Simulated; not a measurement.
Geometry relaxation of Al

Al (slab, 13 atoms in the cell), computed with DFT PBE, scalar-relativistic, plane waves, PAW, PAW set soft_1, no spin polarisation.

The structure derives from an entry of the Crystallography Open Database. The input holds or restrains some coordinates. Forces given for the steps count only the free coordinates. Figures and captions count atoms from 1; the log counts them from 0 in places.

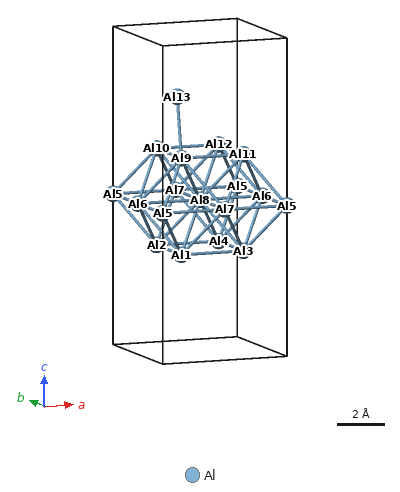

Figure 1. The starting structure (ball-and-stick view of the cell of the calculation, with the vacuum cut short, seen slightly off an axis; atoms are numbered from 1 in the order of the input). An atom can appear more than once, as a periodic image.

## The input
```yaml
crystal:
  lattice:
    - [5.7135165838, 0.0, 0.0]
    - [0.0, 5.7135165838, 0.0]
    - [0.0, 0.0, 19.6746954281]
  atoms:
    - { symbol: Al, position: [0.25, 0.25, 0.2033068321] }
    - { symbol: Al, position: [0.25, 0.75, 0.2033068321] }
    - { symbol: Al, position: [0.75, 0.25, 0.2033068321] }
    - { symbol: Al, position: [0.75, 0.75, 0.2033068321] }
    - { symbol: Al, position: [0.0, 0.0, 0.3092728605] }
    - { symbol: Al, position: [0.0, 0.5, 0.3092728605] }
    - { symbol: Al, position: [0.5, 0.0, 0.3092728605] }
    - { symbol: Al, position: [0.5, 0.5, 0.3092728605] }
    - { symbol: Al, position: [0.25, 0.25, 0.4154928577] }
    - { symbol: Al, position: [0.25, 0.75, 0.4154928577] }
    - { symbol: Al, position: [0.75, 0.25, 0.4154928577] }
    - { symbol: Al, position: [0.75, 0.75, 0.4154928577] }
    - { symbol: Al, position: [0.25, 0.3333333333, 0.5469429176] }
basis:
  ecutwfc: 420
kpoints:
  mp_grid: { grid: [5, 5, 1] }
hamiltonian:
  xc: pbe
  pseudopotentials: { kind: paw, paw: { folder: soft_1 } }
scf:
  occupations: { method: gaussian, width: 0.1 }
output:
  forces: true
  eigenvalues: true
relax:
  adjacent_minimum: "off"
  f_tol: 0.025
  max_steps: 16
  constraints:
    - { sites: [0, 1, 2, 3, 4, 5, 6, 7, 8, 9, 10, 11] }
    - { sites: [12], fix: xy }
efield:
  axis: 3
  dipole_correction: true
  ramp_width: 0.04
```

Launched with:
```bash
dft run input.yaml --threads 4 --pin off --max-ram 12288MiB --backend cpu --events-out ev --progress --plain --runs-dir out
```

## The program's output
```
Engine: dft, aarch64-unknown-linux-gnu
Pseudopotentials: kind: paw
Pseudopotential: Al, paw, valence charge 3, recommended cutoff 420 eV (normal), [file]
Functional definition: PBE
  parameter kappa = 0.804
  parameter beta = 0.06672455060314922
  exchange = pbe_x(kappa = kappa, mu = beta*pi^2/3)
  correlation = pbe_c(beta = beta)
Crystal: 13 atoms, lattice volume = 642.266 Å³
Basis set: ecut = 420 eV, 12653 PW (Γ), exchange–correlation on 80×80×270 points (8 copies of the dense FFT grid, shifted against one another)
Bands: 33, of which v1, the nominal top of the filled ones, is band 20 counted from 1 (19 counted from 0)
Symmetry: 2 space group operations
Space group: Pm (ITA 6), of the structure as read, at distance tolerance 8.6e-5 Å
k-points: 9 of 25 (time reversal used)
Non-local potential: Al, projectors of the file, l = 0: 2, l = 1: 2, l = 2: 1
PAW form: soft (Blöchl's): semilocal exchange-correlation on the pseudo side does not see the compensation charge
PAW one-centre angular grid: Al, 110 points (default); XC on 64 Gauss nodes
Initial density: superposition of atomic densities (neutral atoms: chi_scale 0, normalization atom)
Initial wavefunctions: pseudopotential atomic-orbital guess
Functional: x = pbe(κ = 0.804, μ = 0.2195149727645171), c = pbe(β = 0.06672455060314922)
SCF iter   1: F=—  HF=-6984.688793 eV  |F-HF|=—  |Δ(HF+E_count)|=         —  Δρ=1.59e-2  dr2=1.68e1  ethr=3.10e-3  p=0.000 e·Å  D=1.04e-8 V/Å  ΔV_dip=-0.00 eV  dr2_dipole=2.01e0  V_vac-E_F(+/−)=6.04/6.04 eV  ⟨swp⟩=10.0  Hψ=1902  notcnv=0
efield: sawtooth ramp at fractional position 0.8551 (placed from the atoms, in the widest stretch of the axis that holds none; the zero of the levels goes with the place), width 0.0400; the density the first Hamiltonian is built on has a dipole p = 0.000 e·Å; the dipole correction subtracts the counter field D = 1.04e-8 V/Å, which shifts the + side's vacuum level by -0.00 eV against the − side's; the planar-averaged density in the ramp window peaks in size at 6.4e-6 e/Å³
preconditioner: auto → LDOS  [metal: Δε(μ)=0.080 eV  Ē_g=5.985 eV  σ=0.100 eV  W_gap=0.39  n_scr=66 (ndim 8)  ℏωp=9.2 eV  f_vac=0.437  D(μ)=7.62/eV (n_scr^D=36)  β→1.0]
SCF iter   2: F=—  HF=-6982.734703 eV  |F-HF|=—  |Δ(HF+E_count)|=    1.95e0  Δρ=7.46e-3  dr2=1.53e0  ethr=3.10e-3  p=-0.066 e·Å  D=-1.87e-2 V/Å  ΔV_dip=0.37 eV  dr2_dipole=4.43e-1  V_vac-E_F(+/−)=4.95/4.58 eV  ⟨swp⟩=4.0  Hψ=750  notcnv=0  defer=50
SCF iter   3: F=—  HF=-6982.586259 eV  |F-HF|=—  |Δ(HF+E_count)|=   1.48e-1  Δρ=3.22e-3  dr2=3.38e-1  ethr=3.10e-3  p=0.189 e·Å  D=5.31e-2 V/Å  ΔV_dip=-1.05 eV  dr2_dipole=1.46e-1  V_vac-E_F(+/−)=3.68/4.72 eV  ⟨swp⟩=3.4  Hψ=605  notcnv=0  defer=48
SCF iter   4: F=—  HF=-6982.506221 eV  |F-HF|=—  |Δ(HF+E_count)|=   8.00e-2  Δρ=7.07e-4  dr2=9.34e-3  ethr=8.66e-4  p=0.063 e·Å  D=1.78e-2 V/Å  ΔV_dip=-0.35 eV  dr2_dipole=2.64e-5  V_vac-E_F(+/−)=4.08/4.44 eV  ⟨swp⟩=3.1  Hψ=544  notcnv=0  defer=49
SCF iter   5: F=—  HF=-6982.505954 eV  |F-HF|=—  |Δ(HF+E_count)|=   2.67e-4  Δρ=3.31e-4  dr2=4.54e-3  ethr=2.39e-5  p=0.062 e·Å  D=1.74e-2 V/Å  ΔV_dip=-0.34 eV  dr2_dipole=1.44e-4  V_vac-E_F(+/−)=4.07/4.41 eV  ⟨swp⟩=2.8  Hψ=572  notcnv=0  defer=49
SCF iter   6: F=—  HF=-6982.505277 eV  |F-HF|=—  |Δ(HF+E_count)|=   6.77e-4  Δρ=8.04e-5  dr2=3.18e-4  ethr=1.17e-5  p=0.059 e·Å  D=1.67e-2 V/Å  ΔV_dip=-0.33 eV  dr2_dipole=1.99e-4  V_vac-E_F(+/−)=4.07/4.40 eV  ⟨swp⟩=2.6  Hψ=423  notcnv=0  defer=49
SCF iter   7: F=-6982.505297 eV  HF=-6982.505287 eV  |F-HF|=1.02e-5  |Δ(HF+E_count)|=   1.04e-5  Δρ=3.29e-5  dr2=9.20e-6  ethr=4.01e-8  p=0.057 e·Å  D=1.60e-2 V/Å  ΔV_dip=-0.32 eV  dr2_dipole=2.34e-7  V_vac-E_F(+/−)=4.08/4.39 eV  ⟨swp⟩=20.6  Hψ=2420  notcnv=0
SCF 1 converged in 7 iterations: F = -6982.505297 eV  dr2 = 9.20e-6
  greatest PAW one-centre occupation: 0.589 electrons in one spin orbital (limit 2), on the Al atom at site 12 (counted from 0), in its partial waves of l = 0
relax step   1: F+E_penalty+E_count = -6982.50529743 eV  Δ(F+E_penalty+E_count) = +0.000e0 eV  max|allowed force component| = 4.666e-2 eV/Å  Δτ_max = 0.0000 Å  (7 SCF iters, dr2 threshold 1.56e-5 eV, accepted)
Initial density: handed on by an earlier stage of this run
Initial wavefunctions: those handed on with the density
iter 1 solved again at ethr=7.56e-7 eV; its pass at ethr=3.10e-3 eV (dr2=2.95e-4 eV) is discarded
SCF iter   1: F=—  HF=-6982.505639 eV  |F-HF|=—  |Δ(HF+E_count)|=         —  Δρ=6.72e-5  dr2=3.00e-4  ethr=7.56e-7  p=0.057 e·Å  D=1.60e-2 V/Å  ΔV_dip=-0.32 eV  dr2_dipole=1.90e-4  V_vac-E_F(+/−)=4.08/4.40 eV  ⟨swp⟩=1.0  Hψ=810  notcnv=0  defer=2
efield: sawtooth ramp at fractional position 0.8551 (handed on by an earlier solve), width 0.0400; the density the first Hamiltonian is built on has a dipole p = 0.057 e·Å; the dipole correction subtracts the counter field D = 1.60e-2 V/Å, which shifts the + side's vacuum level by -0.32 eV against the − side's; the planar-averaged density in the ramp window peaks in size at 3.4e-6 e/Å³
preconditioner: auto → LDOS  [metal: Δε(μ)=0.076 eV  Ē_g=5.727 eV  σ=0.100 eV  W_gap=0.41  n_scr=66 (ndim 8)  ℏωp=9.2 eV  f_vac=0.459  D(μ)=2.94/eV (n_scr^D=4)  β→1.0]
SCF iter   2: F=—  HF=-6982.505626 eV  |F-HF|=—  |Δ(HF+E_count)|=   1.32e-5  Δρ=2.57e-5  dr2=7.44e-5  ethr=7.56e-7  p=0.054 e·Å  D=1.52e-2 V/Å  ΔV_dip=-0.30 eV  dr2_dipole=3.15e-5  V_vac-E_F(+/−)=4.09/4.39 eV  ⟨swp⟩=1.7  Hψ=259  notcnv=0  defer=2
SCF iter   3: F=—  HF=-6982.505520 eV  |F-HF|=—  |Δ(HF+E_count)|=   1.06e-4  Δρ=1.11e-5  dr2=1.37e-5  ethr=1.91e-7  p=0.054 e·Å  D=1.53e-2 V/Å  ΔV_dip=-0.30 eV  dr2_dipole=7.32e-6  V_vac-E_F(+/−)=4.09/4.39 eV  ⟨swp⟩=2.6  Hψ=370  notcnv=0  defer=2
SCF iter   4: F=—  HF=-6982.505520 eV  |F-HF|=—  |Δ(HF+E_count)|=   5.52e-7  Δρ=3.36e-6  dr2=2.88e-7  ethr=3.52e-8  p=0.054 e·Å  D=1.53e-2 V/Å  ΔV_dip=-0.30 eV  dr2_dipole=1.31e-7  V_vac-E_F(+/−)=4.09/4.39 eV  ⟨swp⟩=2.0  Hψ=341  notcnv=0  defer=2
SCF iter   5: F=-6982.505520 eV  HF=-6982.505520 eV  |F-HF|=8.85e-8  |Δ(HF+E_count)|=   5.52e-8  Δρ=1.49e-6  dr2=9.30e-8  ethr=2.56e-10  p=0.054 e·Å  D=1.52e-2 V/Å  ΔV_dip=-0.30 eV  dr2_dipole=2.42e-8  V_vac-E_F(+/−)=4.09/4.39 eV  ⟨swp⟩=12.6  Hψ=1587  notcnv=0
SCF 2 converged in 5 iterations: F = -6982.505520 eV  dr2 = 9.30e-8
relax step   2: F+E_penalty+E_count = -6982.50551964 eV  Δ(F+E_penalty+E_count) = -2.222e-4 eV  max|allowed force component| = 1.670e-2 eV/Å  Δτ_max = 0.0070 Å  (5 SCF iters, accepted)
```

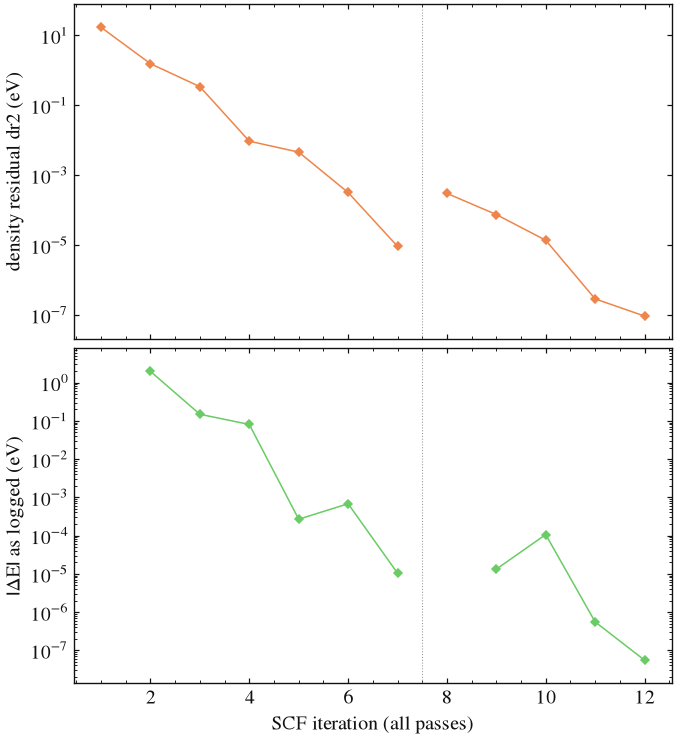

Figure 2. Convergence of the self-consistent field: density residual dr2 and size of the energy change against the SCF iteration. The dotted lines part the SCF passes of the relaxation: geometry steps, rejected trials and re-solves on a re-selected basis. The passes take 7 and 5 iterations.

```
SCF converged after 5 iterations
Free energy (F): -6982.505520 eV
Harris-Foulkes:  -6982.505520 eV  (|F-HF|=8.85e-8)
Internal energy: -6982.490985 eV  (E = F + TS)
E sigma→0 (E₀):  -6982.498252 eV
Entropy (-TS):   -0.014535 eV (-1.118 meV/atom)
Fermi energy:    -0.065182 eV
Dipole field:    D = 0.015133 V/Å  (p = 0.053712 e·Å, saw-weighted, corrected)
Work function:   Φ+ = 4.0912 eV   Φ− = 4.3889 eV
Levels:          The Fermi level and band energies are counted from a zero that moves with the ramp; work functions are not
--- Per-component energies (eV) ---
  E_band       = -151.676078
  E_kinetic    = 264.141202
  E_local      = -5401.357911  (includes V_loc(G=0)·N_el)
  E_nonlocal   = 132.845884
  E_hartree    = 2627.068090
  E_xc         = -473.627755
  E_vxc        = -357.137262  (∫ρ·V_xc dr)
  E_paw        = -6101.306842  (= ΣΔE_a)
  E_vpaw       = -44.860223  (= ΣTr[D̂ρ^β])
  E_aug_tail   = -0.000024  (compensation charges beyond the density's cutoff)
  E_efield     = 0.000406  (sawtooth field / dipole correction)
  E_vefield    = 0.552582  (∫n·V_field dr)
  E_ewald      = 1969.745964
  E_smearing   = -0.014535  (= −TS)
  E_closure    = -0.000000  (closes the sum)
  Σ components = -6982.505520   (vs F -6982.505520, Δ=0.00e0)
--- Forces (eV/Å), atoms counted from 1 ---
  atom   1  Al     0.00000000    -0.04267468    -0.01053118
  atom   2  Al     0.00000000     0.04952611    -0.03045659
  atom   3  Al     0.00000000     0.06153614    -0.03617549
  atom   4  Al     0.00000000    -0.05698278     0.02176589
  atom   5  Al     0.04969465     0.01070376     0.06482229
  atom   6  Al    -0.00725932    -0.02499805     0.04379623
  atom   7  Al    -0.04969465     0.01070376     0.06482229
  atom   8  Al     0.00725932    -0.02499805     0.04379623
  atom   9  Al     0.00000000    -0.16676831    -0.65874590
  atom  10  Al     0.00000000    -0.05855295     0.22867651
  atom  11  Al     0.00000000     0.03543385     0.20301376
  atom  12  Al     0.00000000    -0.03619363     0.08195032
  atom  13  Al     0.00000000     0.24325580    -0.01669733
  max |Σ_I F_I| component: 3.70e-5 eV/Å
--- Band table (eV; the first three rows and the last of 9) ---
  k-point 0: bands = ["-10.2043", "-8.1730", "-5.9027", "-5.8048", "-5.7004", "-5.6967", "-5.4608", "-4.1600", "-3.8157", "-3.6429", "-3.6315", "-3.4177", "-2.0407", "-2.0401", "-1.5637", "-1.1120", "-0.9944", "-0.8309", "-0.4876", "-0.4124", "-0.3968", "-0.1029", "-0.1028", "0.8353", "1.4028", "1.4100", "1.4695", "1.6246", "1.8374", "1.9788", "2.8545", "2.8627", "3.1075"]
  k-point 1: bands = ["-10.0240", "-7.9968", "-7.3466", "-5.7146", "-5.5216", "-5.4934", "-5.1425", "-3.9538", "-3.8213", "-3.4655", "-3.4283", "-3.0847", "-2.9922", "-2.1963", "-1.8481", "-1.4150", "-1.1268", "-1.0518", "-0.8704", "-0.2259", "0.2326", "0.5313", "0.8001", "0.9539", "1.4049", "1.5444", "1.6391", "1.9763", "2.3651", "2.3652", "2.5954", "2.6778", "3.4238"]
  k-point 2: bands = ["-9.4847", "-8.5905", "-7.4689", "-6.5876", "-5.2034", "-4.9994", "-4.9382", "-4.2604", "-4.1417", "-3.8191", "-3.1926", "-2.9683", "-2.8430", "-2.2423", "-2.1474", "-1.6183", "-1.2022", "-0.6140", "-0.4219", "0.1971", "0.3220", "0.4526", "0.8740", "1.0554", "1.3699", "1.8948", "2.1167", "2.5130", "2.7093", "2.8714", "2.9224", "3.1244", "3.2266"]
  k-point 8: bands = ["-8.7687", "-7.8919", "-7.8662", "-6.9986", "-6.7698", "-5.9732", "-5.8123", "-5.0498", "-4.4351", "-3.2869", "-2.7521", "-2.3190", "-1.8146", "-1.0147", "-0.9970", "-0.7166", "-0.6780", "-0.2272", "-0.0239", "0.5742", "0.7385", "0.9403", "0.9669", "1.0064", "1.1965", "1.7744", "1.9164", "2.3599", "2.5781", "2.6927", "2.8553", "2.8883", "3.0047"]
--- Relaxed structure (2 steps of the walk, 2 accepted, 0 SCFs on fresh bases) ---
  F+E_penalty+E_count = -6982.50551964 eV   max|allowed force component| = 1.670e-2 eV/Å
  atoms:
    - { symbol: Al, position: [0.25, 0.25, 0.20330683210000003] }
    - { symbol: Al, position: [0.25, 0.75, 0.20330683210000003] }
    - { symbol: Al, position: [0.75, 0.25, 0.20330683210000003] }
    - { symbol: Al, position: [0.75, 0.75, 0.20330683210000003] }
    - { symbol: Al, position: [0.0, 0.0, 0.3092728605] }
    - { symbol: Al, position: [0.0, 0.5, 0.3092728605] }
    - { symbol: Al, position: [0.5, 0.0, 0.3092728605] }
    - { symbol: Al, position: [0.5, 0.5, 0.3092728605] }
    - { symbol: Al, position: [0.25, 0.25, 0.4154928577] }
    - { symbol: Al, position: [0.25, 0.75, 0.4154928577] }
    - { symbol: Al, position: [0.75, 0.25, 0.4154928577] }
    - { symbol: Al, position: [0.75, 0.75, 0.4154928577] }
    - { symbol: Al, position: [0.25, 0.3333333333, 0.5465890094041743] }
```

## Trajectory as extended XYZ (Å, eV, eV/Å), 2 frames, from step=1 to step=2
```
13
Lattice="5.7135 0.0000 0.0000 0.0000 5.7135 0.0000 0.0000 0.0000 19.6747" Properties=species:S:1:pos:R:3:forces:R:3 step=1 energy=-6982.50530
Al    1.4284    1.4284    4.0000    0.0000  -0.0421  -0.0108
Al    1.4284    4.2851    4.0000    0.0000   0.0489  -0.0301
Al    4.2851    1.4284    4.0000    0.0000   0.0617  -0.0356
Al    4.2851    4.2851    4.0000    0.0000  -0.0572   0.0219
Al    0.0000    0.0000    6.0848    0.0499   0.0112   0.0648
Al    0.0000    2.8568    6.0848   -0.0064  -0.0253   0.0441
Al    2.8568    0.0000    6.0848   -0.0499   0.0112   0.0648
Al    2.8568    2.8568    6.0848    0.0064  -0.0253   0.0441
Al    1.4284    1.4284    8.1747    0.0000  -0.1607  -0.6312
Al    1.4284    4.2851    8.1747    0.0000  -0.0587   0.2287
Al    4.2851    1.4284    8.1747    0.0000   0.0353   0.2029
Al    4.2851    4.2851    8.1747    0.0000  -0.0361   0.0822
Al    1.4284    1.9045   10.7609    0.0000   0.2371  -0.0467
13
Lattice="5.7135 0.0000 0.0000 0.0000 5.7135 0.0000 0.0000 0.0000 19.6747" Properties=species:S:1:pos:R:3:forces:R:3 step=2 energy=-6982.50552
Al    1.4284    1.4284    4.0000    0.0000  -0.0427  -0.0105
Al    1.4284    4.2851    4.0000    0.0000   0.0495  -0.0305
Al    4.2851    1.4284    4.0000    0.0000   0.0615  -0.0362
Al    4.2851    4.2851    4.0000    0.0000  -0.0570   0.0218
Al    0.0000    0.0000    6.0848    0.0497   0.0107   0.0648
Al    0.0000    2.8568    6.0848   -0.0073  -0.0250   0.0438
Al    2.8568    0.0000    6.0848   -0.0497   0.0107   0.0648
Al    2.8568    2.8568    6.0848    0.0073  -0.0250   0.0438
Al    1.4284    1.4284    8.1747    0.0000  -0.1668  -0.6587
Al    1.4284    4.2851    8.1747    0.0000  -0.0586   0.2287
Al    4.2851    1.4284    8.1747    0.0000   0.0354   0.2030
Al    4.2851    4.2851    8.1747    0.0000  -0.0362   0.0819
Al    1.4284    1.9045   10.7540    0.0000   0.2433  -0.0167
```

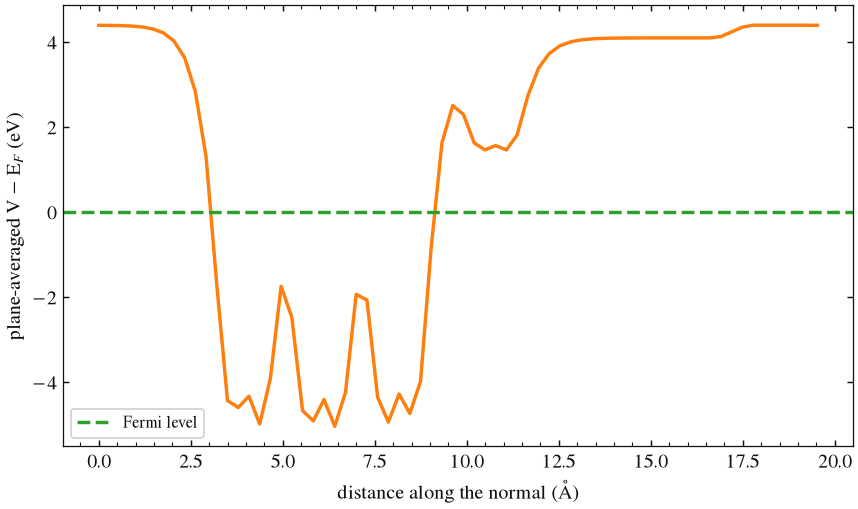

Figure 3. Plane average of the electrostatic potential energy of an electron across the cell, from the Fermi level. The vacuum level lies 4.09 eV above the Fermi level on the upper side and 4.39 eV on the lower.

## Results in brief

- outcome: converged under the restraints of the input
- electrons treated: 39
- free energy: −6982.5055 eV
- work function, top face: 4.09 eV
- work function, bottom face: 4.39 eV
- Fermi energy: −0.065 eV
- gap on the k-point mesh: none (metallic)
- final volume: 642.27 Å³
- work function (upper face): 4.09 eV
- largest force (length of the vector) at the end, held atoms and coordinates included: 0.680 eV/Å
- hardware: 4 threads of Arm Neoverse N1, 98 GiB of memory available, shared host
- wall time: 18 s (CPU time 69 s)
- peak memory: 0.87 GiB
